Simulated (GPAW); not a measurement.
# Near-edge structure at the Ni K edge of YNiC2 (Amm2), part 2 of 3

Aim: the near-edge shape at the Ni K edge of YNiC2 (Amm2), and what the core hole does to it.

GPAW 26.7.0; X-ray absorption from dipole matrix elements to empty bands, plane-wave PAW LDA.

So far. Step 2 (Ground state of the crystal): The mesh shows no gap, so the system is treated as a metal and the core electron is put at the Fermi level (neutral cell). Step 3 (Spectrum without a core hole, Ni atom 2): Main maxima below 30 eV (height): 1.3 eV (0.41), 5.9 eV (0.61), 11.7 eV (1.50), 16.4 eV (1.81) and 24.4 eV (1.61). A K edge sees empty p states.

### 5. Spectrum with XCH, Ni atom 2

The holes are 5.8 Å apart. In GPAW the data set carries the hole's charge, so charge=0 means a charged cell and charge=-1 a neutral one. The excited electron is kept in the cell, where it fills the lowest empty states and screens the hole. After the field has converged, empty bands are computed with the density fixed and the dipole matrix elements are summed.

xas.py

```python
import numpy as np
from ase import Atoms
from ase.parallel import parprint, paropen
from gpaw import GPAW, PW, FermiDirac, Mixer, MixerDif, setup_paths
from gpaw.test import gen
setup_paths.insert(0, '.')
gen('Ni', name='fch1s', xcname='LDA', corehole=(1, 0, 1), write_xml=True)
from gpaw.mpi import world
world.barrier()

atoms = Atoms('Y4Ni4C8',
    cell=[[-3.61051776, 4.48559162, 0],
     [3.61051776, 4.48559162, 0],
     [0, 0, -5.98246932]],
    scaled_positions=[[0, 0, 0.99686353],
     [0.25, 0.25, 0.49686353],
     [0.5, 0.5, 0.99686353],
     [0.75, 0.75, 0.49686353],
     [0.75, 0.25, 0.38656791],
     [0, 0.5, 0.88656791],
     [0.25, 0.75, 0.38656791],
     [0.5, 0, 0.88656791],
     [0.67368767, 0.17368767, 0.69678428],
     [0.92368767, 0.42368767, 0.19678428],
     [0.17368767, 0.67368767, 0.69678428],
     [0.42368767, 0.92368767, 0.19678428],
     [0.82631233, 0.32631233, 0.69678428],
     [0.07631233, 0.57631233, 0.19678428],
     [0.32631233, 0.82631233, 0.69678428],
     [0.57631233, 0.07631233, 0.19678428]],
    magmoms=[0.0, 0.0, 0.0, 0.0, 2.0, 2.0, 2.0, 2.0, 0.0, 0.0, 0.0, 0.0, 0.0, 0.0, 0.0, 0.0],
    pbc=True)
atoms.calc = calc = GPAW(legacy_gpaw=True, mode=PW(430), xc='LDA', setups={4: 'fch1s'},
    kpts={'size': (3, 3, 3), 'gamma': True}, occupations=FermiDirac(0.1),
    charge=-1, mixer=MixerDif(0.05, 8, 50), maxiter=150,
    convergence={'density': 0.0001}, txt='scf.txt')
energy = atoms.get_potential_energy() + calc.get_reference_energy()
ef = calc.get_fermi_level()
out = dict(energy=energy, fermi=ef, forces=atoms.get_forces().tolist(), magmoms=atoms.get_magnetic_moments().tolist())
parprint(f'all-electron energy {energy:.4f} eV, Fermi level {ef:.4f} eV')
ev = np.array([[calc.get_eigenvalues(k, s) for k in range(len(calc.get_ibz_k_points()))] for s in range(calc.get_number_of_spins())])
out['homo'], out['lumo'], out['counts'] = ev[ev < ef].max(), ev[ev > ef].min(), sorted(set((ev < ef).sum((0, 2)).tolist()))
out['filled'] = (ev[:, 0] < ef).sum(1).tolist()

from ase.units import Ha
from gpaw.xas import dipole_matrix_elements
nb = int(calc.get_number_of_electrons() / 2) + 158
top, nb = nb, nb + 8 + nb // 12
nscf = calc.fixed_density(kpts={'size': (3, 3, 3), 'gamma': True}, nbands=nb,
    convergence={'bands': top, 'eigenstates': 1e-5}, maxiter=60, txt='nscf.txt')
cell = atoms.cell.array
ops = [cell.T @ U.T @ np.linalg.inv(cell.T) for U in nscf.wfs.kd.symmetry.op_scc]
E = np.arange(-6, 34, 0.1)
fwhm = np.interp(E, [4, 25], [1.44, 3.5])
Y, X, zero, highest = 0, 0, 1e9, 1e9
for spin in range(nscf.get_number_of_spins()):
    wfs = nscf.wfs
    A = dipole_matrix_elements(wfs.setups[4])
    eps = np.zeros((wfs.kd.nibzkpts, nb))
    d = np.zeros((3, A.shape[1], wfs.kd.nibzkpts, nb), complex)
    for kpt in wfs.kpt_u:
        if kpt.s == spin and 4 in kpt.P_ani:
            eps[kpt.k] = kpt.eps_n * Ha
            d[:, :, kpt.k] = (kpt.weight * wfs.nspins / 2) ** 0.5 * np.inner(A, kpt.P_ani[4])
    world.sum(eps)
    world.sum(d)
    T = np.einsum('amkn,bmkn->abkn', d, d.conj()).real
    T = sum(np.einsum('ai,ijkn,bj->abkn', R, T, R) for R in ops) / len(ops)
    empty = eps > ef
    zero, highest = min(zero, eps[empty].min()), min(highest, eps[:, top - 1].min())
    lines = [(eps, T, empty)] if spin == 0 else lines + [(eps, T, empty)]
for eps, T, empty in lines:
    f = np.einsum('aakn->akn', T).reshape(3, -1)
    x = eps.ravel() - zero
    w = np.interp(x, E, fwhm) / 2.35482
    g = np.exp(-0.5 * ((E[:, None] - x) / w) ** 2) / (w * (2 * np.pi) ** 0.5)
    Y = Y + (f * empty.ravel()) @ g.T
    X = X + (f * ~empty.ravel()) @ g.T
out.update(E=E.round(2).tolist(), xas=Y.tolist(), xes=X.tolist(), zero=zero, valid=highest - zero, nk=len(eps), nb=nb)
for i in range(0, len(E), 10):
    parprint(f'{E[i]:7.2f}', *(f'{v:10.3e}' for v in Y[:, i]))
import json
with paropen('out.json', 'w') as f:
    json.dump(out, f)
```

On the command line:

```
> OMP_NUM_THREADS=1 mpirun -n 2 gpaw python xas.py
```

Numbers of over 12 decimals in the logs are rounded to 6 here.

The program printed:

```text
Input parameters:
  charge: -1
  convergence: {density: 0.0001}
  kpts: {gamma: True,
         size: (3, 3, 3)}
  maxiter: 150
  mixer: {backend: pulay,
          beta: 0.05,
          method: difference,
          nmaxold: 8,
          weight: 50}
  mode: {ecut: 430.0,
         name: pw}
  occupations: {fixmagmom: False,
                name: fermi-dirac,
                width: 0.1}
  setups: {4: fch1s}

Initialize ...

[... PAW data sets ...]

Reference energy: -532947.961827  # eV

Spin-polarized calculation.
Initial magnetic moment: 8.000000

[... convergence settings ...]
Symmetries present (total): 2
  [... symmetry matrices ...]

27 k-points: 3 x 3 x 3 Monkhorst-Pack grid
10 k-points in the irreducible part of the Brillouin zone
       k-points in crystal coordinates                weights
   0:     0.00000000    0.00000000    0.00000000          1/27
   1:     0.00000000    0.00000000    0.33333333          2/27
   2:     0.33333333   -0.33333333   -0.33333333          2/27
   3:     0.33333333   -0.33333333    0.00000000          2/27
   4:     0.33333333   -0.33333333    0.33333333          2/27
   5:     0.33333333    0.00000000   -0.33333333          4/27
   6:     0.33333333    0.00000000    0.00000000          4/27
   7:     0.33333333    0.00000000    0.33333333          4/27
   8:     0.33333333    0.33333333    0.00000000          2/27
   9:     0.33333333    0.33333333    0.33333333          4/27

Wave functions: Plane wave expansion
  Cutoff energy: 430.000 eV
  Number of coefficients (min, max): 3915, 3935
  Pulay-stress correction: 0.000000 eV/Ang^3 (de/decut=0.000000)
  Using FFTW library
  Wavefunction extrapolation:
    Improved wavefunction reuse through dual PAW basis

Occupation numbers: Fermi-Dirac:
  width: 0.1000  # eV

Eigensolver
   Davidson(niter=2)

Densities:
  Coarse grid: 28*28*30 grid
  Fine grid: 56*56*60 grid
  Total Charge: 0.000000

Density mixing:
  Method: difference
  Backend: pulay
  Linear mixing parameter: 0.05
  old densities: 8
  Width of damping distribution: 1.1
  Damping of long wavelength oscillations: 50

[... Hamiltonian set-up ...]
Number of atoms: 16
Number of atomic orbitals: 132
Number of bands in calculation: 94
Number of valence electrons: 141
Bands to converge: occupied

... initialized

Initializing position-dependent things.

Density initialized from atomic densities
Creating initial wave functions:
  94 bands from LCAO basis set

           C        C

         C      Y C
          Ni       Ni

          CC Y     CC

               Y
         Ni       Ni

            Y

Atomic positions and initial magnetic moments

Positions:
   0 Y      0.000000    0.000000   -5.963705    ( 0.0000,  0.0000,  0.0000)
   1 Y      0.000000    2.242796   -2.972471    ( 0.0000,  0.0000,  0.0000)
   2 Y      0.000000    4.485592   -5.963705    ( 0.0000,  0.0000,  0.0000)
   3 Y      0.000000    6.728387   -2.972471    ( 0.0000,  0.0000,  0.0000)
   4 Ni    -1.805259    4.485592   -2.312631    ( 0.0000,  0.0000,  2.0000)
   5 Ni     1.805259    2.242796   -5.303865    ( 0.0000,  0.0000,  2.0000)
   6 Ni     1.805259    4.485592   -2.312631    ( 0.0000,  0.0000,  2.0000)
[...]
13 C      1.805259    2.927408   -1.177256    ( 0.0000,  0.0000,  0.0000)
  14 C      1.805259    5.170204   -4.168491    ( 0.0000,  0.0000,  0.0000)
  15 C     -1.805259    2.927408   -1.177256    ( 0.0000,  0.0000,  0.0000)

Unit cell:
           periodic     x           y           z      points  spacing
  1. axis:    yes   -3.610518    4.485592    0.000000    28     0.2009
  2. axis:    yes    3.610518    4.485592    0.000000    28     0.2009
  3. axis:    yes    0.000000    0.000000   -5.982469    30     0.1994

  Lengths:   5.758157   5.758157   5.982469
  Angles:   90.000000  90.000000  77.662185

Effective grid spacing dv^(1/3) = 0.2020

[...]
Dipole moment: (-0.145372, -0.000000, -7.803534) |e|*Ang

Total magnetic moment: (0.000000, 0.000000, -0.007014)
Local magnetic moments:
   0 Y  ( 0.000000,  0.000000, -0.000082)
   1 Y  ( 0.000000,  0.000000,  0.000013)
   2 Y  ( 0.000000,  0.000000, -0.000082)
   3 Y  ( 0.000000,  0.000000,  0.000013)
   4 Ni ( 0.000000,  0.000000, -0.009753)
   5 Ni ( 0.000000,  0.000000,  0.000496)
   6 Ni ( 0.000000,  0.000000, -0.000318)
   7 Ni ( 0.000000,  0.000000,  0.000496)
   8 C  ( 0.000000,  0.000000,  0.000423)
   9 C  ( 0.000000,  0.000000,  0.000574)
  10 C  ( 0.000000,  0.000000,  0.000015)
  11 C  ( 0.000000,  0.000000,  0.000026)
  12 C  ( 0.000000,  0.000000,  0.000423)
  13 C  ( 0.000000,  0.000000,  0.000026)
  14 C  ( 0.000000,  0.000000,  0.000015)
  15 C  ( 0.000000,  0.000000,  0.000574)

Energy contributions relative to reference atoms: (reference = -532947.961827)

Kinetic:       +136.085586
Potential:     -126.859294
External:        +0.000000
XC:            -193.838203
Entropy (-ST):   -0.166345
Local:           -1.125801
SIC:             +0.000000
--------------------------
Free energy:   -185.904057
Extrapolated:  -185.820884

Spin contamination: 1.770241 electrons
Showing only first 2 kpts
                      Up                     Down
 Kpt  Band  Eigenvalues  Occupancy  Eigenvalues  Occupancy
  0    68      8.26237    0.99996      8.25978    0.99997
  0    69      8.40280    0.99986      8.40308    0.99986
  0    70      9.48592    0.12142      9.48083    0.12696
  0    71      9.57793    0.05220      9.57659    0.05286

  1    68      8.11090    0.99999      8.10681    0.99999
  1    69      8.25596    0.99997      8.25560    0.99997
  1    70      9.75862    0.00896      9.75707    0.00910
  1    71      9.96219    0.00118      9.95812    0.00123

Fermi level: 9.28801

No gap
No difference between direct/indirect transitions

Forces in eV/Ang:
  0 Y    -0.12178    0.00000    0.07497
  1 Y     0.00000    0.00000   -0.03186
  2 Y     0.12178    0.00000    0.07497
  3 Y     0.00000   -0.00000   -0.03186
  4 Ni    0.00000    0.00000    0.49530
  5 Ni    0.00000   -0.00654    0.13835
  6 Ni   -0.00000    0.00000    0.19554
[...]
13 C     0.00000    0.19951   -0.12836
 14 C    -0.00000    0.10954   -0.08044
 15 C     0.00000   -0.16063    0.37096
Scalar-relativistic atomic LDA calculation for Ni (Nickel, Z=28)
Core hole in 1s state (1s occupation: 1.0)
600 radial gridpoints.
|------------------------------------------------|
|------------------------------------------------|
[... the atom generator's iteration count ...]

Energy contributions:
-------------------------
Kinetic:    +1223.879998
XC:           -53.069850
Potential:  -2381.487479
-------------------------
Total:      -1210.677332

state      eigenvalue         ekin         rmax
-----------------------------------------------
1s^1.0 :  -313.251645   396.006150        0.035
2s^2.0 :   -38.906168    76.597504        0.200
2p^6.0 :   -34.441347    76.049442        0.159
3s^2.0 :    -4.869961    17.150216        0.620
3p^6.0 :    -3.433483    15.489639        0.618
3d^8.0 :    -0.952222    10.900287        0.583
4s^2.0 :    -0.570148     1.970813        1.987
4p^0.0 :    -0.336120     1.272665        2.418
-----------------------------------------------
(units: Bohr and Hartree)

Generating PAW setup
Kinetic energy of the core from tauc = 1048.795935
Cutoffs:
rc(s)=2.200
rc(p)=2.280
rc(d)=2.150
rc(vbar)=2.220
rc(comp)=2.180
rc(nct)=2.280

Kinetic energy of the core states: 1039.798244
Charge: 1.0
Core electrons: 11.0
Valence electrons: 16.0
Pseudo-core charge: 0.029719
Shape function alpha=2.104
Pseudo-electron charge 3.652668
state    eigenvalue         norm
--------------------------------
4s(2) :    -0.570148     1.118509
*s    :     0.429852
3p(6) :    -3.433483     0.035119
4p(0) :    -0.336120     1.018635
3d(8) :    -0.952222     0.146902
*d    :     0.047778
--------------------------------

Diagonalizing with gridspacing h=0.050

state   all-electron     PAW
-------------------------------
4s:      -0.570148    -0.570533
3p:      -3.433483    -3.434132
3d:      -0.952222    -0.952912
*f:                   -0.019534
-------------------------------
all-electron energy -533133.7827 eV, Fermi level 9.2880 eV
  -6.00  1.551e-29  2.740e-30  3.725e-30
  -5.00  4.103e-23  8.064e-24  9.363e-24
  -4.00  7.919e-18  1.765e-18  1.678e-18
  -3.00  1.163e-13  2.946e-14  2.234e-14
  -2.00  1.374e-10  3.884e-11  2.389e-11
  -1.00  1.384e-08  4.302e-09  2.292e-09
  -0.00  1.331e-07  4.735e-08  2.272e-08
[...]
31.00  3.668e-07  4.173e-07  3.453e-07
  32.00  3.462e-07  4.763e-07  3.337e-07
  33.00  3.117e-07  4.953e-07  3.193e-07
[key lines of the parts left out:]
Converged after 21 iterations.
```

Wall time 12 min (2 MPI ranks of Arm Neoverse N1, shared host); peak memory 0.76 GiB.

The Ni K spectrum, Ni atom 2, excited-electron core hole (neutral cell) (energy from the lowest empty level; intensity scaled to a mean of 1 over the first 20 eV; polarised curves are means over the symmetry-equivalent atoms):

| E (eV) | isotropic | ε ∥ x | ε ∥ y | ε ∥ z |
| --- | --- | --- | --- | --- |
| -2.0 | 0.00 | 0.00 | 0.00 | 0.00 |
| -0.5 | 0.09 | 0.18 | 0.06 | 0.03 |
| 1.0 | 0.37 | 0.66 | 0.31 | 0.13 |
| 2.5 | 0.35 | 0.54 | 0.34 | 0.16 |
| 4.0 | 0.37 | 0.55 | 0.26 | 0.30 |
| 5.5 | 0.63 | 1.16 | 0.30 | 0.43 |
| 7.0 | 0.43 | 0.91 | 0.13 | 0.23 |
| 8.5 | 0.75 | 1.61 | 0.11 | 0.54 |
| 10.0 | 1.27 | 2.54 | 0.35 | 0.90 |
| 11.5 | 1.52 | 1.84 | 1.12 | 1.61 |
| 13.0 | 1.43 | 1.11 | 1.92 | 1.25 |
| 14.5 | 1.44 | 0.87 | 2.30 | 1.16 |
| 16.0 | 1.76 | 0.95 | 2.62 | 1.70 |
| 17.5 | 1.50 | 0.73 | 1.95 | 1.82 |
| 19.0 | 1.27 | 0.71 | 1.28 | 1.81 |
| 20.5 | 1.28 | 1.04 | 0.99 | 1.81 |
| 22.0 | 1.34 | 1.21 | 1.01 | 1.81 |
| 23.5 | 1.41 | 1.28 | 1.24 | 1.73 |
| 25.0 | 1.41 | 1.43 | 1.28 | 1.53 |
| 26.5 | 1.32 | 1.38 | 1.17 | 1.40 |
| 28.0 | 1.21 | 1.25 | 1.02 | 1.38 |
| 29.5 | 1.17 | 1.21 | 1.06 | 1.25 |
| 31.0 | 1.22 | 1.19 | 1.35 | 1.12 |

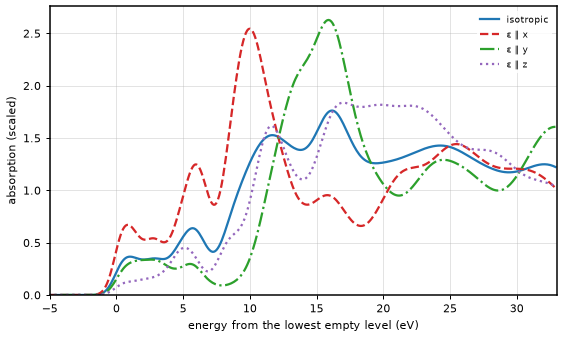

The Ni K edge, Ni atom 2, excited-electron core hole (neutral cell): main maxima at 11.7, 16.2 and 24.3 eV.

Main maxima below 30 eV (height): 5.7 eV (0.64), 11.7 eV (1.53), 16.2 eV (1.76) and 24.3 eV (1.43). 

The total-energy difference is 8312.65 eV.

### 6. Spectrum with HCH, Ni atom 2

The holes are 5.8 Å apart. The data set carries half a charge, which charge=0 leaves uncompensated but for the background. Half a hole is Slater's transition state, a compromise that weakens the attraction. After the field has converged, empty bands are computed with the density fixed and the dipole matrix elements are summed.

Changed against the first core-hole run: core hole from full to half.

Edit xas.py of step 5 so:

```diff
@@ -6,3 +6,3 @@
 setup_paths.insert(0, '.')
-gen('Ni', name='fch1s', xcname='LDA', corehole=(1, 0, 1), write_xml=True)
+gen('Ni', name='hch1s', xcname='LDA', corehole=(1, 0, 0.5), write_xml=True)
 from gpaw.mpi import world
@@ -32,5 +32,5 @@
     pbc=True)
-atoms.calc = calc = GPAW(legacy_gpaw=True, mode=PW(430), xc='LDA', setups={4: 'fch1s'},
+atoms.calc = calc = GPAW(legacy_gpaw=True, mode=PW(430), xc='LDA', setups={4: 'hch1s'},
     kpts={'size': (3, 3, 3), 'gamma': True}, occupations=FermiDirac(0.1),
-    charge=-1, mixer=MixerDif(0.05, 8, 50), maxiter=150,
+    charge=0, mixer=MixerDif(0.05, 8, 50), maxiter=150,
     convergence={'density': 0.0001}, txt='scf.txt')
```

The program printed:

```text
Input parameters:
  convergence: {density: 0.0001}
  kpts: {gamma: True,
         size: (3, 3, 3)}
  maxiter: 150
  mixer: {backend: pulay,
          beta: 0.05,
          method: difference,
          nmaxold: 8,
          weight: 50}
  mode: {ecut: 430.0,
         name: pw}
  occupations: {fixmagmom: False,
                name: fermi-dirac,
                width: 0.1}
  setups: {4: hch1s}

Initialize ...

[...]
4s:      -0.381212    -0.381526
3p:      -3.003278    -3.003979
3d:      -0.620943    -0.621669
*f:                    0.028701
-------------------------------
all-electron energy -537325.5015 eV, Fermi level 9.1669 eV
  -6.00  3.419e-29  2.997e-30  9.474e-31
  -5.00  8.685e-23  9.285e-24  2.880e-24
  -4.00  1.548e-17  2.033e-18  6.399e-19
  -3.00  1.968e-13  3.196e-14  1.065e-14
[...]
32.00  3.769e-07  4.842e-07  3.659e-07
  33.00  3.438e-07  5.217e-07  3.517e-07
[key lines of the parts left out:]
Converged after 23 iterations.
Dipole moment: (-0.064776, -0.000000, -7.810457) |e|*Ang
Free energy:   -157.840437
Fermi level: 9.16685
```

Run time: 13 min. Hardware: 2 MPI ranks; peak memory 0.76 GiB.

| E (eV) | first run | this run |
| --- | --- | --- |
| -2.0 | 0.00 | 0.00 |
| -1.0 | 0.02 | 0.02 |
| 0.0 | 0.22 | 0.21 |
| 1.0 | 0.37 | 0.39 |
| 2.0 | 0.34 | 0.36 |
| 3.0 | 0.35 | 0.35 |
| 4.0 | 0.37 | 0.35 |
| 5.0 | 0.56 | 0.50 |
| 6.0 | 0.62 | 0.62 |
| 7.0 | 0.43 | 0.45 |
| 8.0 | 0.56 | 0.46 |
| 9.0 | 0.94 | 0.83 |
| 10.0 | 1.27 | 1.17 |
| 11.0 | 1.48 | 1.43 |
| 12.0 | 1.52 | 1.52 |
| 13.0 | 1.43 | 1.45 |
| 14.0 | 1.39 | 1.39 |
| 15.0 | 1.56 | 1.51 |
| 16.0 | 1.76 | 1.76 |
| 17.0 | 1.64 | 1.77 |
| 18.0 | 1.38 | 1.52 |
| 19.0 | 1.27 | 1.36 |
| 20.0 | 1.27 | 1.33 |
| 21.0 | 1.30 | 1.36 |
| 22.0 | 1.34 | 1.41 |
| 23.0 | 1.39 | 1.47 |
| 24.0 | 1.43 | 1.52 |
| 25.0 | 1.41 | 1.52 |
| 26.0 | 1.36 | 1.48 |
| 27.0 | 1.28 | 1.41 |
| 28.0 | 1.21 | 1.34 |
| 29.0 | 1.18 | 1.29 |
| 30.0 | 1.18 | 1.29 |
| 31.0 | 1.22 | 1.32 |
| 32.0 | 1.25 | 1.37 |

The scaled spectrum changes by 7 % r.m.s. The highest intensity below 24 eV goes from 16.2 eV (1.76) to 16.5 eV (1.81).

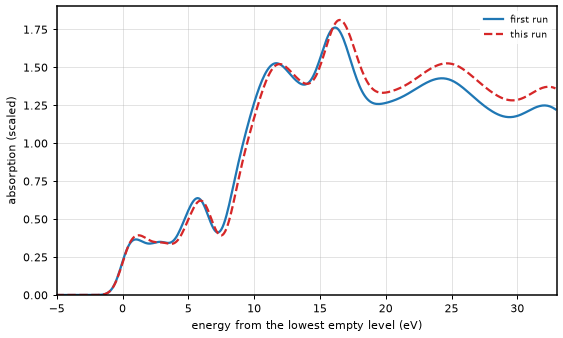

The effect of the change (core hole from full to half).

### 7. Cell without a hole, the energy reference

The cell and mesh change for the next run, so it gets a reference energy of its own.

scf.py

```python
import numpy as np
from ase import Atoms
from ase.parallel import parprint, paropen
from gpaw import GPAW, PW, FermiDirac, Mixer, MixerDif, setup_paths
from gpaw.test import gen
setup_paths.insert(0, '.')
gen('Ni', name='nch1s', xcname='LDA', corehole=(1, 0, 0), write_xml=True)
from gpaw.mpi import world
world.barrier()

atoms = Atoms('YNiC2',
    cell=[[3.61051776, 0, 0],
     [0, 2.24279581, 2.99123466],
     [0, -2.24279581, 2.99123466]],
    scaled_positions=[[0, 0.00313647, 0.00313647],
     [0.5, 0.61343209, 0.61343209],
     [0.5, 0.15059106, 0.45584038],
     [0.5, 0.45584038, 0.15059106]],
    magmoms=[0.0, 2.0, 0.0, 0.0],
    pbc=True)
atoms.calc = calc = GPAW(legacy_gpaw=True, mode=PW(430), xc='LDA', setups={1: 'nch1s'},
    kpts={'size': (5, 5, 5), 'gamma': True}, occupations=FermiDirac(0.1),
    charge=0, mixer=MixerDif(0.05, 8, 50), maxiter=150,
    convergence={'density': 0.0001}, txt='scf.txt')
energy = atoms.get_potential_energy() + calc.get_reference_energy()
ef = calc.get_fermi_level()
out = dict(energy=energy, fermi=ef, forces=atoms.get_forces().tolist(), magmoms=atoms.get_magnetic_moments().tolist())
parprint(f'all-electron energy {energy:.4f} eV, Fermi level {ef:.4f} eV')
ev = np.array([[calc.get_eigenvalues(k, s) for k in range(len(calc.get_ibz_k_points()))] for s in range(calc.get_number_of_spins())])
out['homo'], out['lumo'], out['counts'] = ev[ev < ef].max(), ev[ev > ef].min(), sorted(set((ev < ef).sum((0, 2)).tolist()))
out['filled'] = (ev[:, 0] < ef).sum(1).tolist()
import json
with paropen('out.json', 'w') as f:
    json.dump(out, f)
```

On the command line:

```
> OMP_NUM_THREADS=1 mpirun -n 2 gpaw python scf.py
```

The program printed:

```text
Input parameters:
  convergence: {density: 0.0001}
  kpts: {gamma: True,
         size: (5, 5, 5)}
  maxiter: 150
  mixer: {backend: pulay,
          beta: 0.05,
          method: difference,
          nmaxold: 8,
          weight: 50}
  mode: {ecut: 430.0,
         name: pw}
  occupations: {fixmagmom: False,
                name: fermi-dirac,
                width: 0.1}
  setups: {1: nch1s}

Initialize ...

[...]
*s    :     0.784720
3p(6) :    -2.618967     0.052480
4p(0) :    -0.049170     1.003908
3d(8) :    -0.335915     0.225674
*d    :     0.664085
--------------------------------

Diagonalizing with gridspacing h=0.050

state   all-electron     PAW
-------------------------------
4s:      -0.215280    -0.215531
3p:      -2.618967    -2.619713
3d:      -0.335915    -0.336667
*f:                    0.071842
-------------------------------
all-electron energy -135361.5922 eV, Fermi level 9.2328 eV
[key lines of the parts left out:]
Converged after 16 iterations.
Dipole moment: (-0.000000, -0.000000, -3.564835) |e|*Ang
Free energy:    -35.527327
Fermi level: 9.23281
```

Wall time 37 s (2 MPI ranks); peak memory 0.22 GiB.

[end of part 2 of 3]

[Banner, clock and machine lines of the logs are left out without a mark of their own.]

[Logs are printed without paths, hosts, clocks, repeated set-up lines and the standing remarks that a program may print on its own settings, such as how far it seeks lower states.]

[Hosts, paths, dates, database ids (printed as entryN), source tags and the programs' standing remarks are cut or masked in the printed files.]

[Lists of maxima count a maximum above −3 eV only where it reaches 4 % of the highest in the window and stands out from its surroundings by 2 % of it (1.5 % where it reaches 55 %); shoulders and weaker maxima are passed over, and of the rest the first, up to two pre-edge ones and the few strongest are named.]
